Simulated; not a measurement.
## Optical spectrum of MoS2, level by level

Aim: to see which settings the spectrum of MoS2 depends on, and what each costs.

Method: DFT, PBE, plane-wave PAW, default files, scalar-relativistic, independent-particle optical response without local fields.

## Step 1: The starting structure

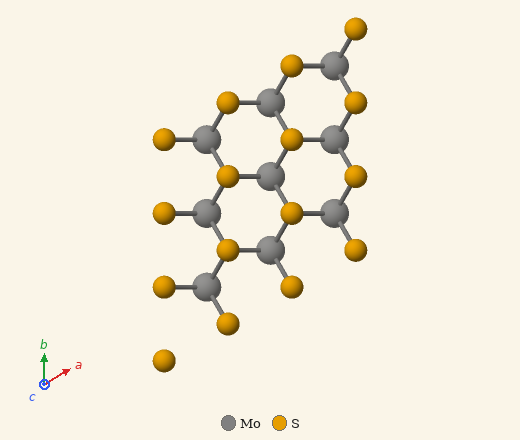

The starting structure, seen from above (molybdenum grey, sulfur orange). 3×3×1 cells are drawn. Bonds to atoms that aren't drawn are left out. Some periodic images of atoms are drawn too.

The cell holds 3 atoms: 1 Mo and 2 S. Cell: a = 3.160 Å, b = 3.160 Å, c = 29.962 Å, α = 90.0°, β = 90.0°, γ = 60.0°. It derives from MoS2. One layer cut from layered MoS2. Vacuum lies along c. The height across the vacuum is the one that the program set for its solve, not the one typed.

## Step 2: Relaxation

The structure was built or cut out here, so it is relaxed before any spectrum is computed.

This step: DFT, PBE, plane-wave PAW, default files, scalar-relativistic, relaxation.

File input.yaml:

```yaml
crystal:
  lattice:
    - [3.16, 0.0, 0.0]
    - [1.58, 2.73664028, 0.0]
    - [0.0, 0.0, 19.08115]
  atoms:
    - { symbol: Mo, position: [0.66666667, 0.66666667, 0.50016115] }
    - { symbol: S, position: [0.0, 0.0, 0.41926194] }
    - { symbol: S, position: [0.0, 0.0, 0.58073806] }
  periodic: [true, true, false]
kpoints:
  mp_grid: { grid: [8, 8, 1] }
scf:
  occupations: { method: fermi_dirac, width: 0.05 }
hamiltonian:
  xc: pbe
  pseudopotentials: { kind: paw }
output:
  forces: true
  stress: true
relax:
  f_tol: 0.02
  max_steps: 50
  cell: {}
```

On the command line:

```console
$ dft run input.yaml --threads 4 --pin off --max-ram 8192MiB --backend cpu --events-out ev --progress --plain --runs-dir out
```

Numbers of over 12 decimals in the logs are rounded to 6 here.

What it wrote:

```text
[...]
cell:  # Å, volume = 263.1807 Å³
    - [3.184741, 1.8312009729304023e-18, 0]
    - [1.592370, 2.758067, 0]
    - [0, 0, 29.962300134276]
  atoms:
    - { symbol: Mo, position: [0.666667, 0.666667, 0.318453] }
    - { symbol: S, position: [-4.934324549294138e-17, -4.934324549294136e-17, 0.266297] }
    - { symbol: S, position: [-4.934324549294138e-17, -4.934324549294136e-17, 0.370610] }
[key lines of the parts left out:]
SCF converged after 8 iterations
Free energy (F): -6762.815806 eV
Fermi energy:    -5.056781 eV
P = ½ c Tr σ = -0.0056 N/m
```

Elapsed: 4.5 s, on 4 threads of Intel Xeon Platinum 8488C (Sapphire Rapids), shared host; peak memory 0.64 GiB.

With the open boundary the program solves in a cell lengthened to 30.0 Å along the normal; volumes below are of that cell.

Relaxation path:

```tsv
step	energy less that of the first step (eV)	largest force component (eV/Å)	volume (Å³)
1	0.0000	0.6409	259.11
2	-0.0215	0.1581	261.96
3	-0.0231	0.0136	263.81
4	-0.0233	0.0010	263.18
5*	-0.0234	0.0011	263.18
```

Relaxation steps marked * repeat the geometry before them on a plane-wave basis chosen anew for their cell, so energy and pressure can jump there.

The run keeps the 6 symmetry operations that it works with, so distortions that break them were not tested.

```tsv
cell as run	before	after	change
a (Å)	3.160	3.185	+0.8 %
b (Å)	3.160	3.185	+0.8 %
```

The atoms that moved most (Å, along periodic axes as changes of fractional coordinates times the final cell, across vacuum about the mean position):

```tsv
atom	dx	dy	dz	length
S3	0.000	0.000	0.023	0.023
S2	0.000	0.000	-0.021	0.021
```

Final coordinates:

```
Mo S
1.0
     3.18474    0.00000    0.00000
     1.59237    2.75807    0.00000
     0.00000    0.00000   29.96230
Mo S
1 2
Direct
  0.66667 0.66667 0.31845
  0.00000 0.00000 0.26630
  0.00000 0.00000 0.37061
```

The relaxation ends with a largest force component of 0.0011 eV/Å.

## Step 3: Spectrum

With the density converged, the vertical transitions are summed over the zone.

This step: DFT, PBE, plane-wave PAW, default files, scalar-relativistic, independent-particle optical response without local fields.

File input.yaml:

```yaml
crystal:
  lattice:
    - [3.1847409904, 0.0, 0.0]
    - [1.5923704952, 2.7580666022, 0.0]
    - [0.0, 0.0, 18.13]
  atoms:
    - { symbol: Mo, position: [0.6666666667, 0.6666666667, 0.4999990922] }
    - { symbol: S, position: [0.0, 0.0, 0.4138043917] }
    - { symbol: S, position: [0.0, 0.0, 0.5861956083] }
kpoints:
  mp_grid: { grid: [8, 8, 1] }
scf:
  occupations: { method: fixed }
hamiltonian:
  xc: pbe
  pseudopotentials: { kind: paw }
output:
  optics:
    e_range: [0, 15]
    de: 0.05
    sigma: 0.2
    nscf_kmesh: { grid: [21, 21, 1] }
    bands: { spectra_wanted_up_to: 15 }
```

What it wrote:

```text
[...]
Crystal: 3 atoms, lattice volume = 159.249 Å³
Basis set: ecut = 420 eV, 3121 PW (Γ)
Bands: 17, of which v1, the nominal top of the filled ones, is band 13 counted from 1 (12 counted from 0)
[...]
k-points: 10 of 64 (time reversal used)
[...]
SCF 1 converged in 9 iterations: F = -6762.815967 eV  dr2 = 5.32e-12
[...]
SCF converged after 9 iterations
Free energy (F): -6762.815967 eV
[...]
Fermi energy:    -0.497374 eV
[...]
(head of the table of spectra)
# eps_inf(xx yy zz) = 6.092142 6.092142 3.511496
# eps_inf_bands = all
# eps_inf_summed_bands(xx yy zz) = 6.072447 6.072447 3.493103
# eps_inf_completed(xx yy zz) = 6.092142 6.092142 3.511496
# k_sum = mesh_cells
# eps2_relative_error = 0.0062
# eps_inf_relative_error = 0.0038
# f_sum_n_eff(xx yy zz) = 19.780698 19.780698 19.950699 of n_electrons = 26.000000
# f_sum_n_eff_momentum_only(xx yy zz) = 21.394709 21.394709 21.512378
# n_bands = 49
# n_bands_set_by = photon_energy
# valid_up_to_ev = 20.196427
# evaluated_top_ev = 87.050000
# all_electron_strengths = true
# band_completion = completed
# lanczos_steps = 8
# wanted_up_to_ev = 15.000000
# change_inside_cells = 0.0003 (estimated)
```

Wall time 14 s (4 threads); peak memory 1 GiB.

Numbers from this step:

- static polarisability along x: 7.347 Å
- onset (0.5 % absorbance, or the direct gap if higher): 1.675 eV
- strongest absorbance peak: 2.831 eV
- peak absorbance: 25.59 %
- least direct gap on the mesh: 1.675 eV
- bands summed: 49
- spectra valid up to: 20.20 eV
- program's estimate of the k-sum error in Im epsilon: 0.62 %
- electrons in the f-sum: 19.78

The absorbance of the free sheet, E ∥ x or y has structure finer than the step of the table below, so its rows give means over 1 eV, whole bins alone (the curve runs from 0 to 15 eV). Peaks (eV: height): 2.9: 25.5, 4.3: 17.6, 10.8: 17.6.

Absorbance of the free sheet, E ∥ x or y against photon energy; means over each step:

```tsv
photon energy (eV)	absorbance of the free sheet, E ∥ x or y (%)
1	0.0332
2	4.68
3	18.3
4	15.9
5	14.7
6	13.9
7	9.03
8	5.74
9	7.54
10	12.4
11	15.7
12	12.2
13	10.2
14	8.87
```

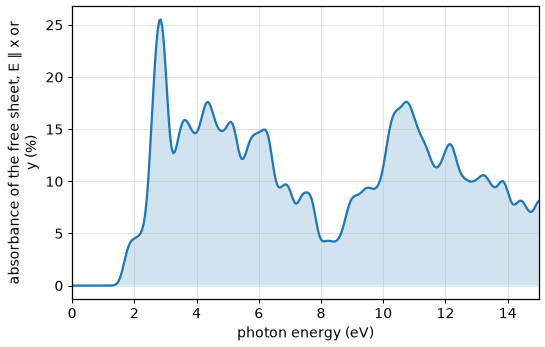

Absorbance of the free sheet, E ∥ x or y against photon energy.

## Step 4: Sum at the mesh points, 20×20×1

How good is the plain sum over mesh points?

input.yaml, as its differences from that of step 3:

```diff
@@ -21,3 +21,4 @@
     sigma: 0.2
-    nscf_kmesh: { grid: [21, 21, 1] }
+    nscf_kmesh: { grid: [20, 20, 1] }
+    kdotp_interpolation: "off"
     bands: { spectra_wanted_up_to: 15 }
```

What it wrote:

```text
[...]
Crystal: 3 atoms, lattice volume = 159.249 Å³
Basis set: ecut = 420 eV, 3121 PW (Γ)
Bands: 17, of which v1, the nominal top of the filled ones, is band 13 counted from 1 (12 counted from 0)
[...]
k-points: 10 of 64 (time reversal used)
[...]
SCF 1 converged in 9 iterations: F = -6762.815967 eV  dr2 = 5.32e-12
[...]
SCF converged after 9 iterations
Free energy (F): -6762.815967 eV
[...]
Fermi energy:    -0.497374 eV
[...]
(head of the table of spectra)
# eps_inf(xx yy zz) = 6.092164 6.092164 3.511504
# eps_inf_bands = all
# eps_inf_summed_bands(xx yy zz) = 6.072467 6.072467 3.493114
# eps_inf_completed(xx yy zz) = 6.092164 6.092164 3.511504
# k_sum = mesh_points (output.optics.kdotp_interpolation: off)
# eps_inf_relative_error = 0.0022
# f_sum_n_eff(xx yy zz) = 19.780864 19.780864 19.950470 of n_electrons = 26.000000
# f_sum_n_eff_momentum_only(xx yy zz) = 21.394438 21.394438 21.512026
# n_bands = 49
# n_bands_set_by = photon_energy
# valid_up_to_ev = 20.229343
# evaluated_top_ev = 86.750000
# all_electron_strengths = true
# band_completion = completed
# lanczos_steps = 8
# wanted_up_to_ev = 15.000000
```

The job ended after 8.4 s (4 threads; peak memory 0.76 GiB; 31 s of CPU time).

Numbers from this step:

* least direct gap on the mesh: 1.736 eV
* spectra valid up to: 20.23 eV

The sum runs over mesh points 0.11 Å⁻¹ apart with no interpolation, so peaks are partly noise of the mesh and static values carry its error.

The absorbance of the free sheet has structure finer than the step of the table below, so its rows give means over 0.5 eV, whole bins alone (the curve runs from 0 to 15 eV). Peaks (eV: height): base run 2.85: 25.5, 4.35: 17.6, 10.75: 17.6; sum at the mesh points, 20×20×1 2.85: 25.6, 4.35: 18.6, 6.20: 14.9, 10.75: 18.2.

The runs together. Table of absorbance of the free sheet by photon energy; means over each step:

```tsv
photon energy (eV)	base run (%)	sum at the mesh points, 20×20×1 (%)
1.0	4.7e-4	3.5e-4
1.5	0.919	0.891
2.0	4.44	4.43
2.5	13.7	13.7
3.0	20.1	20.0
3.5	14.7	14.6
4.0	15.3	15.3
4.5	16.5	16.6
5.0	15.2	15.4
5.5	13.0	12.9
6.0	14.7	14.6
6.5	11.4	11.4
7.0	8.92	8.89
7.5	8.58	8.56
8.0	5.05	5.14
8.5	4.62	4.58
9.0	8.01	7.98
9.5	9.25	9.34
10.0	11.8	11.8
10.5	16.9	16.9
11.0	16.0	15.9
11.5	12.5	12.6
12.0	12.7	12.6
12.5	11.1	11.2
13.0	10.2	10.1
13.5	9.84	9.94
14.0	8.94	8.89
14.5	7.73	7.70
```

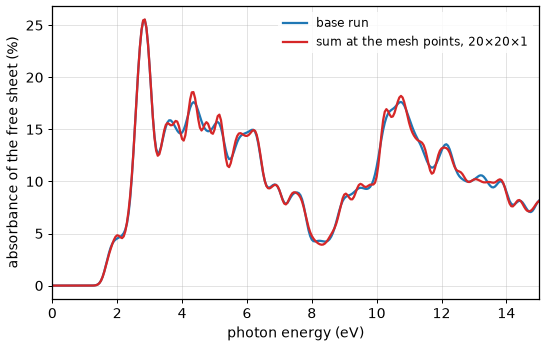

Absorbance of the free sheet, plotted against photon energy.

The static polarisability stays at 7.35 Å and the least direct gap goes from 1.67 to 1.74 eV, in 59 % of the base run's time.

## Step 5: Norm-conserving files

Norm-conserving potentials need a higher cutoff and treat the core region otherwise than PAW, so they check the potentials.

This step: DFT, PBE, plane waves, norm-conserving files, scalar-relativistic, independent-particle optical response without local fields.

input.yaml, as its differences from that of step 4:

```diff
@@ -15,3 +15,3 @@
   xc: pbe
-  pseudopotentials: { kind: paw }
+  pseudopotentials: { kind: nc }
 output:
@@ -21,4 +21,3 @@
     sigma: 0.2
-    nscf_kmesh: { grid: [20, 20, 1] }
-    kdotp_interpolation: "off"
+    nscf_kmesh: { grid: [21, 21, 1] }
     bands: { spectra_wanted_up_to: 15 }
```

What it wrote:

```text
[...]
Crystal: 3 atoms, lattice volume = 159.249 Å³
Basis set: ecut = 1088.45545 eV, 13063 PW (Γ)
Bands: 17, of which v1, the nominal top of the filled ones, is band 13 counted from 1 (12 counted from 0)
[...]
k-points: 10 of 64 (time reversal used)
[...]
SCF 1 converged in 9 iterations: F = -2513.362903 eV  dr2 = 9.75e-8
[...]
SCF converged after 9 iterations
Free energy (F): -2513.362903 eV
[...]
Fermi energy:    -0.461004 eV
[...]
(head of the table of spectra)
# eps_inf(xx yy zz) = 6.096496 6.096496 3.514631
# eps_inf_bands = all
# eps_inf_summed_bands(xx yy zz) = 6.077346 6.077346 3.496809
# eps_inf_completed(xx yy zz) = 6.096496 6.096496 3.514631
# k_sum = mesh_cells
# eps2_relative_error = 0.0062
# eps_inf_relative_error = 0.0038
# f_sum_n_eff(xx yy zz) = 19.974152 19.974152 20.128570 of n_electrons = 26.000000
# f_sum_n_eff_momentum_only(xx yy zz) = 23.792841 23.792841 23.968035
# n_bands = 49
# n_bands_set_by = photon_energy
# valid_up_to_ev = 20.220014
# evaluated_top_ev = 87.050000
# band_completion = completed
# lanczos_steps = 13
# wanted_up_to_ev = 15.000000
# change_inside_cells = 0.0003 (estimated)
```

Wall time 53 s (4 threads); peak memory 2 GiB.

This step gave:

| Item | Value |
| --- | --- |
| static polarisability along x | 7.353 Å |
| onset (0.5 % absorbance, or the direct gap if higher) | 1.676 eV |
| strongest absorbance peak | 2.832 eV |
| peak absorbance | 25.65 % |
| least direct gap on the mesh | 1.676 eV |
| spectra valid up to | 20.22 eV |
| electrons in the f-sum | 19.97 |

The absorbance of the free sheet has structure finer than the step of the table below, so its rows give means over 0.5 eV, whole bins alone (the curve runs from 0 to 15 eV). Peaks (eV: height): base run 2.85: 25.5, 4.35: 17.6, 10.75: 17.6; norm-conserving files 2.85: 25.6, 4.35: 17.6, 10.75: 17.7.

The runs together. Table of absorbance of the free sheet by photon energy; means over each step:

```tsv
photon energy (eV)	base run (%)	norm-conserving files (%)
1.0	4.7e-4	4.5e-4
1.5	0.919	0.911
2.0	4.44	4.43
2.5	13.7	13.7
3.0	20.1	20.1
3.5	14.7	14.7
4.0	15.3	15.3
4.5	16.5	16.5
5.0	15.2	15.2
5.5	13.0	13.0
6.0	14.7	14.7
6.5	11.4	11.4
7.0	8.92	8.94
7.5	8.58	8.58
8.0	5.05	5.08
8.5	4.62	4.59
9.0	8.01	7.99
9.5	9.25	9.21
10.0	11.8	11.8
10.5	16.9	16.9
11.0	16.0	16.1
11.5	12.5	12.6
12.0	12.7	12.7
12.5	11.1	11.2
13.0	10.2	10.3
13.5	9.84	9.93
14.0	8.94	9.10
14.5	7.73	7.83
```

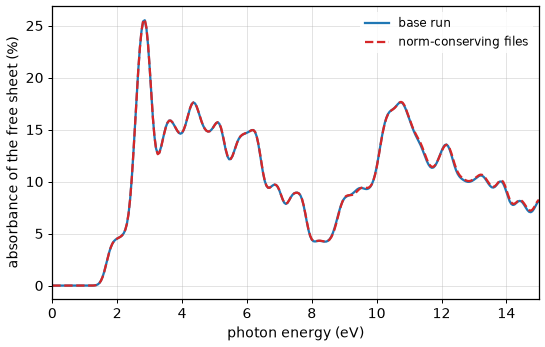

Absorbance of the free sheet against photon energy.

The static polarisability stays at 7.35 Å, the least direct gap hardly moves (1.675 to 1.676 eV), the onset hardly moves (1.675 to 1.676 eV) and the strongest peak stays at 2.83 eV, at 3.7 times the base run's time.

## Step 6: The ladder

Times are for 4 threads of Intel Xeon Platinum 8488C (Sapphire Rapids), shared host. Results by setting:

```tsv
no.	run	least direct gap on the mesh (eV)	static polarisability along x (Å)	time	memory (GiB)
1	spectrum	1.675	7.347	14 s	1.0
2	sum at the mesh points, 20×20×1 (k not converged)	1.736	7.347	8.4 s	0.76
3	norm-conserving files	1.676	7.353	53 s	2.0
```

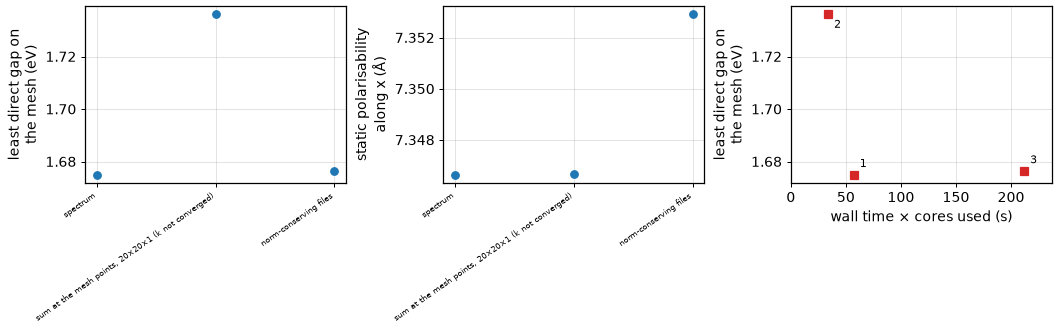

The series as plots; the last panel sets the first result against cost, with the runs numbered as in the table.

## Step 7: Summary of results

```json
{"static polarisability along x": "7.35 Å", "onset (0.5 % absorbance, or the direct gap if higher)": "1.67 eV", "strongest absorbance peak": "2.83 eV", "peak absorbance": "25.6 %"}
```

In words: The static polarisability changes by under 1 % in “norm-conserving files” and “sum at the mesh points, 20×20×1”. Lines 0.2 eV wide carry a tail of absorption under the direct gap, past the threshold already at 1.50 eV. Across the runs of step 6 the least direct gap on the mesh runs from 1.67 eV (spectrum) to 1.74 eV (sum at the mesh points, 20×20×1 (k not converged)), while the wall time spans a factor of 6.3. Excitons and phonon-assisted transitions are missing, and so are local fields; PBE gaps are as a rule too small, which pulls the onset down and the polarisability up. In the base run ε includes the program's bounded estimate of what the bands above those summed add. In the base run the cell is 18.1 Å high, and the in-plane polarisability is (ε − 1) times that height over 4π; a run in another cell uses its own height.

[Logs are printed without paths, hosts, clocks, repeated set-up lines and the standing remarks that a program may print on its own settings, such as how far it seeks lower states.]

[Hosts, paths, dates, database ids (printed as entryN), source tags and the programs' standing remarks are cut or masked in the printed files.]
